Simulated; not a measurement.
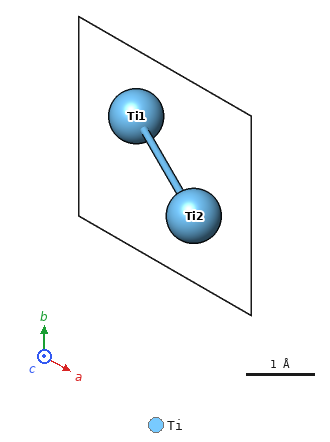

Fig. 1: The structure (ball-and-stick view of the cell of the calculation, along the c axis; atoms are numbered from 1 in the order of the input). Near neighbours in the crystal (not all of them lie inside the picture): Ti has 12 Ti at 2.88 to 2.94 Å.

Run report: Ti, single-point calculation

System: Ti (P6₃/mmc, 2 atoms in the cell).
Method: DFT, PBE, plane waves, PAW, Ueff = 1 eV on Ti d, no spin polarisation.

The structure derives from an entry of the Crystallography Open Database. Figures and captions count atoms from 1; the log counts them from 0 in places.

## What the program printed
```
Ti: projections on atomic orbitals take those of the free atom [Ne] 3s2 3p6 3d2 4s2, of charge +0.00 (hamiltonian.pseudopotentials.projection_atoms); the dataset's partial waves leave at most 4.1e-7 of an orbital's norm unspanned inside its sphere
Engine: dft, x86_64-unknown-linux-gnu
Pseudopotentials: kind: paw
Pseudopotential: Ti, paw, valence charge 12, recommended cutoff 420 eV (normal), Ti.paw
Functional definition: PBE
  parameter kappa = 0.804
  parameter beta = 0.06672455060314922
  exchange = pbe_x(kappa = kappa, mu = beta*pi^2/3)
  correlation = pbe_c(beta = beta)
Crystal: 2 atoms, lattice volume = 34.796 Å³
Basis set: ecut = 420 eV, 687 PW (Γ)
Bands: 16, of which v1, the nominal top of the filled ones, is band 12 counted from 1 (11 counted from 0)
Symmetry: 24 space group operations
Space group: P63/mmc (ITA 194), of the structure as read, at distance tolerance 3.3e-5 Å
k-points: 95 of 1152
Non-local potential: Ti, projectors of the file, l = 0: 3, l = 1: 2, l = 2: 3, l = 3: 1
PAW form: soft (Blöchl's): semilocal exchange-correlation on the pseudo side does not see the compensation charge
PAW one-centre angular grid: Ti, 590 points (default); XC on 64 Gauss nodes
Initial density: superposition of atomic densities (chi_scale 0.1, normalization cell)
Initial wavefunctions: pseudopotential atomic-orbital guess
Functional: x = pbe(κ = 0.804, μ = 0.2195149727645171), c = pbe(β = 0.06672455060314922)
SCF iter   1: F=—  HF=-4999.696137 eV  |F-HF|=—  |Δ(HF+E_count)|=         —  Δρ=5.72e-2  dr2=1.21e0  ethr=3.10e-3  ⟨swp⟩=4.2  Hψ=6070  notcnv=0
preconditioner: auto → none  [metal: no gap  n_scr=8 (ndim 8)  ℏωp=17.8 eV  f_vac=0.000  sad-step TF]
SCF iter   2: F=—  HF=-4999.358447 eV  |F-HF|=—  |Δ(HF+E_count)|=   3.38e-1  Δρ=2.18e-2  dr2=1.72e-1  ethr=3.10e-3  ⟨swp⟩=2.9  Hψ=3544  notcnv=0  defer=7
SCF iter   3: F=—  HF=-4999.322769 eV  |F-HF|=—  |Δ(HF+E_count)|=   3.57e-2  Δρ=4.44e-3  dr2=4.71e-3  ethr=7.16e-4  ⟨swp⟩=2.0  Hψ=2205  notcnv=0  defer=7
SCF iter   4: F=—  HF=-4999.325013 eV  |F-HF|=—  |Δ(HF+E_count)|=   2.24e-3  Δρ=6.88e-4  dr2=1.17e-4  ethr=1.96e-5  ⟨swp⟩=2.4  Hψ=2339  notcnv=0  defer=7
SCF iter   5: F=—  HF=-4999.325069 eV  |F-HF|=—  |Δ(HF+E_count)|=   5.51e-5  Δρ=1.08e-4  dr2=2.62e-6  ethr=4.87e-7  ⟨swp⟩=2.6  Hψ=2509  notcnv=0  defer=7
SCF iter   6: F=—  HF=-4999.325068 eV  |F-HF|=—  |Δ(HF+E_count)|=   4.24e-7  Δρ=1.92e-5  dr2=1.11e-7  ethr=1.09e-8  ⟨swp⟩=3.3  Hψ=3058  notcnv=0  defer=7
SCF iter   7: F=-4999.325068 eV  HF=-4999.325068 eV  |F-HF|=4.46e-10  |Δ(HF+E_count)|=  5.57e-10  Δρ=3.06e-6  dr2=1.23e-9  ethr=4.17e-10  ⟨swp⟩=3.8  Hψ=4460  notcnv=0
SCF 1 converged in 7 iterations: F = -4999.325068 eV  dr2 = 1.23e-9
  greatest PAW one-centre occupation: 0.999 electrons in one spin orbital (limit 2), on the Ti atom at site 1 (counted from 0), in its partial waves of l = 0
```

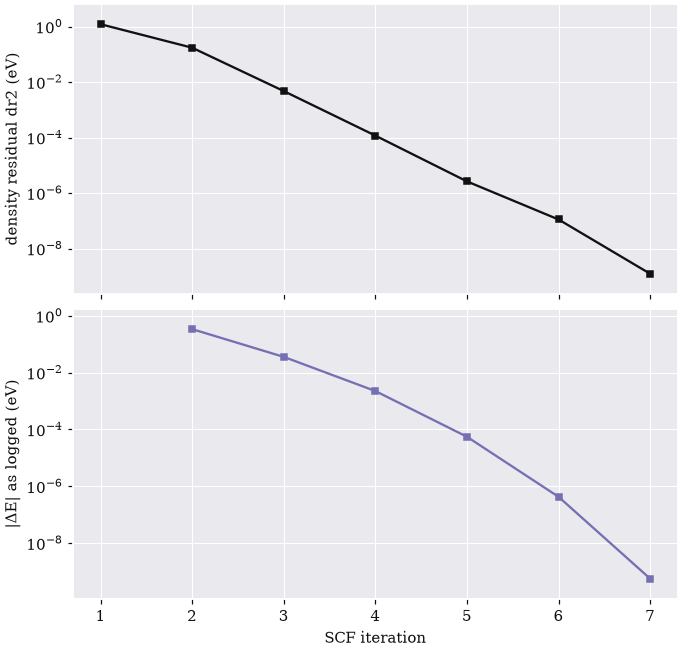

Fig. 2: Convergence of the self-consistent field: density residual dr2 and size of the energy change against the SCF iteration. The residual falls at every step.

```
SCF converged after 7 iterations
Free energy (F): -4999.325068 eV
Harris-Foulkes:  -4999.325068 eV  (|F-HF|=4.46e-10)
Internal energy: -4999.324657 eV  (E = F + TS)
E sigma→0 (E₀):  -4999.325068 eV
Entropy (-TS):   -0.000411 eV (-0.206 meV/atom)
Fermi energy:    13.375983 eV
--- Per-component energies (eV) ---
  E_band       = -315.625515
  E_kinetic    = 544.628985
  E_local      = -1627.421234  (includes V_loc(G=0)·N_el)
  E_nonlocal   = 16.055958
  E_hartree    = 668.311400
  E_xc         = -194.913620
  E_vxc        = -243.843913  (∫ρ·V_xc dr)
  E_hubbard    = -0.010573  (on-site DFT+U / exact-exchange correction)
  E_vhub       = -0.021142  (the Hubbard potential's part of the band-sum identity)
  E_paw        = -2095.095755  (= ΣΔE_a)
  E_vpaw       = -341.647067  (= ΣTr[D̂ρ^β])
  E_aug_tail   = 0.000231  (compensation charges beyond the density's cutoff)
  E_ewald      = -2310.880047
  E_smearing   = -0.000411  (= −TS)
  E_closure    = -0.000000  (closes the sum)
  Σ components = -4999.325068   (vs F -4999.325068, Δ=0.00e0)
DFT+U double counting: amf (around mean field; hamiltonian.hubbard.double_counting)
--- Forces (eV/Å), atoms counted from 1 ---
  atom   1  Ti     0.00000000    -0.00000000     0.00000000
  atom   2  Ti    -0.00000000     0.00000000     0.00000000
  max |Σ_I F_I| component: 3.70e-17 eV/Å
--- Stress (GPa, compression-positive) ---
       -0.014966      -0.000000       0.000000
       -0.000000      -0.014966       0.000000
        0.000000       0.000000       0.182724
  P = ⅓ Tr σ = 0.0509 GPa (0.509 kbar)
--- Band table (eV; the first three rows and the last of 95) ---
  k-point 0: bands = ["-43.4635", "-43.3275", "-20.0691", "-19.4245", "-19.4245", "-19.3623", "-19.3242", "-19.3242", "7.1726", "10.6403", "14.1026", "14.1136", "14.1136", "14.1969", "14.6108", "14.6108"]
  k-point 1: bands = ["-43.4583", "-43.3327", "-20.0432", "-19.4207", "-19.4207", "-19.3904", "-19.3280", "-19.3280", "7.3042", "10.5752", "13.8788", "14.0568", "14.0568", "14.1240", "14.5414", "14.5414"]
  k-point 2: bands = ["-43.4437", "-43.3475", "-19.9691", "-19.4696", "-19.4099", "-19.4099", "-19.3390", "-19.3390", "7.6871", "10.3112", "13.4783", "13.9238", "13.9750", "13.9750", "14.3725", "14.3725"]
  k-point 94: bands = ["-43.3141", "-43.3141", "-19.8806", "-19.8806", "-19.6952", "-19.6952", "-19.4554", "-19.4554", "12.1270", "12.1270", "12.2954", "12.2954", "13.1154", "13.1154", "15.0391", "15.0391"]
Occupation matrices written to [file]
```

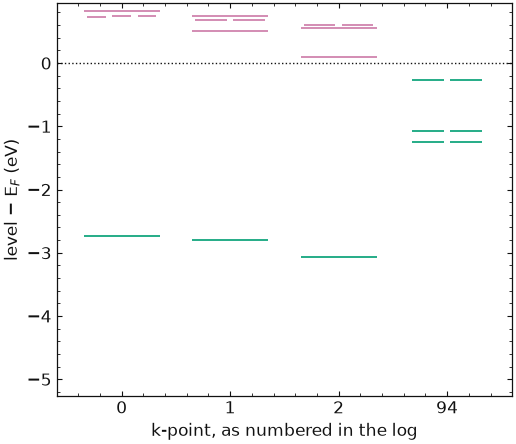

Fig. 3: Kohn–Sham levels near the Fermi level (dotted) at the few k-points that the log prints; levels within 0.02 eV of each other stand side by side. The system is metallic on the full mesh.

This output came from the following input.

## The input
```yaml
crystal:
  lattice:
    - [2.9374903284, 0.0, 0.0]
    - [-1.4687451642, 2.5439412478, 0.0]
    - [0.0, 0.0, 4.656406368]
  atoms:
    - { symbol: Ti, position: [0.3333333333, 0.6666666667, 0.25] }
    - { symbol: Ti, position: [0.6666666667, 0.3333333333, 0.75] }
basis:
  ecutwfc: 420
  xc_grid: 1
kpoints:
  mp_grid: { grid: [12, 12, 8] }
hamiltonian:
  xc: pbe
  hubbard: { sites: [{ species: Ti, l: d, u_eff: 1.0 }], double_counting: amf }
scf:
  occupations: { method: tetrahedron_uncorrected }
output:
  forces: true
  eigenvalues: true
  stress: true
```

Launch command:
```bash
dft run input.yaml --threads 2 --pin off --max-ram 5120MiB --backend cpu --events-out ev --progress --plain --runs-dir out
```

## Summary

```tsv
quantity	value
outcome	converged
space group (tolerance 0.01 Å)	P6₃/mmc (194)
electrons treated	24
free energy	−4999.3251 eV
Fermi energy	13.376 eV
gap on the k-point mesh	none (metallic)
pressure	0.05 GPa
largest force (length of the vector)	under 0.001 eV/Å
hardware	2 threads of AMD EPYC (Zen 3), 24 GiB of memory available, shared host
wall time	2 s (CPU time 3.7 s)
peak memory	0.39 GiB
```

## Remarks

Settings chosen away from the usual ones: scf.occupations.width removed; scf.occupations.method set to tetrahedron_uncorrected (from gaussian); basis.xc_grid set to 1; hamiltonian.hubbard set to {"sites": [{"species": "Ti", "l": "d", "u_eff": 1.0}], "double_counting": "amf"}.
